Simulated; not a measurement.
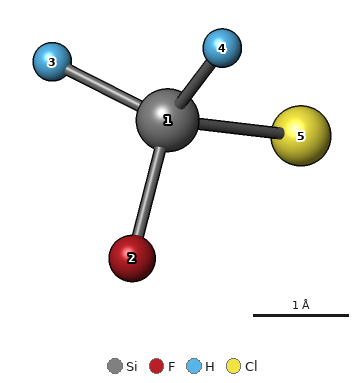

Figure 1. The structure (ball-and-stick view, seen at a tilt; atoms are numbered from 1 in the order of the input). Bond lengths as drawn: Cl–Si 2.04 Å, F–Si 1.59 Å and H–Si 1.48 Å.

**Single-point calculation, with input and output: SiH$_{2}$ClF**

SiH$_{2}$ClF, computed with RKS PBE-QIDH (frozen core)/def2-TZVPP.

The geometry comes from this level: PBE0-D4/def2-TZVP.

Log
```
Functional definition: PBE-QIDH
  name "PBE-QIDH"
  cite "Brémond, Sancho-García, Pérez-Jiménez & Adamo, J. Chem. Phys. 141, 031101 (2014) doi:10.1063/1.4890314"
  cite "Perdew, Burke & Ernzerhof, Phys. Rev. Lett. 77, 3865 (1996) doi:10.1103/PhysRevLett.77.3865"
  parameter a = 3^(-1/3)
  parameter c = 1/3
  exchange = (1 - a)*pbe_x + a*exact_x
  correlation = (1 - c)*pbe_c + c*(mp2_os + mp2_ss)
852 factors; integrals over basis functions are off by at most 7.8e-4 eV
mean field evaluation 1: about -23132.6901 eV, gradient 2.8e1 eV
mean field evaluation 2: about -23132.8102 eV, gradient 2.8e1 eV
mean field evaluation 4: about -23134.0896 eV, gradient 1.4e0 eV
mean field evaluation 8: about -23134.1029 eV, gradient 2.7e-2 eV
mean field evaluation 16: about -23134.1029 eV, gradient 1.2e-5 eV
mean field -23134.10288251 eV, -850.1626000740 hartree, gradient 2.4e-6 eV, S^2 0.000000; 0 other end points of the search recorded, 0 dependent functions left out
11 core orbitals not correlated: weight in the atoms' cores, before any rotation towards them, 1.000 or more for the frozen orbitals, at most 0.000 for the correlated occupied ones
reference -23134.10289277 eV, -850.1626004511 hartree; 10, 10 occupied and 122, 122 virtual orbitals, 852 factors
second order -17.08061375 eV of doubles, -0.00000000 eV of singles
Total energy: -23139.79643069 eV, -850.3718341103 hartree
```

This output came from the following input.

Input
```yaml
crystal:
  periodic: [false, false, false]
  atoms:
    - {symbol: Si, position_ang: [-0.917487, 0.137232, -0.240488]}
    - {symbol: F, position_ang: [-0.181985, -1.256921, -0.036909]}
    - {symbol: H, position_ang: [-1.304270, 0.254290, -1.659226]}
    - {symbol: H, position_ang: [-2.060084, 0.198665, 0.690544]}
    - {symbol: Cl, position_ang: [0.381366, 1.637674, 0.212870]}
basis:
  gaussian: {orbitals: def2-TZVPP}
hamiltonian: {xc: {name: PBE-QIDH}}
```

Launched with:
```bash
dft run in.yaml --threads 4 --pin off --events-out ev --progress --plain --max-ram 9574MiB
```

Key numbers

```tsv
quantity	value
outcome	converged
total energy	−23139.7964 eV
mean-field energy	−23134.1029 eV
SCF solution under orbital rotations	stable
hardware	4 threads of Arm Neoverse V2, 23 GiB of memory available, shared host
wall time	1.5 s (CPU time 5.2 s)
peak memory	0.42 GiB
```
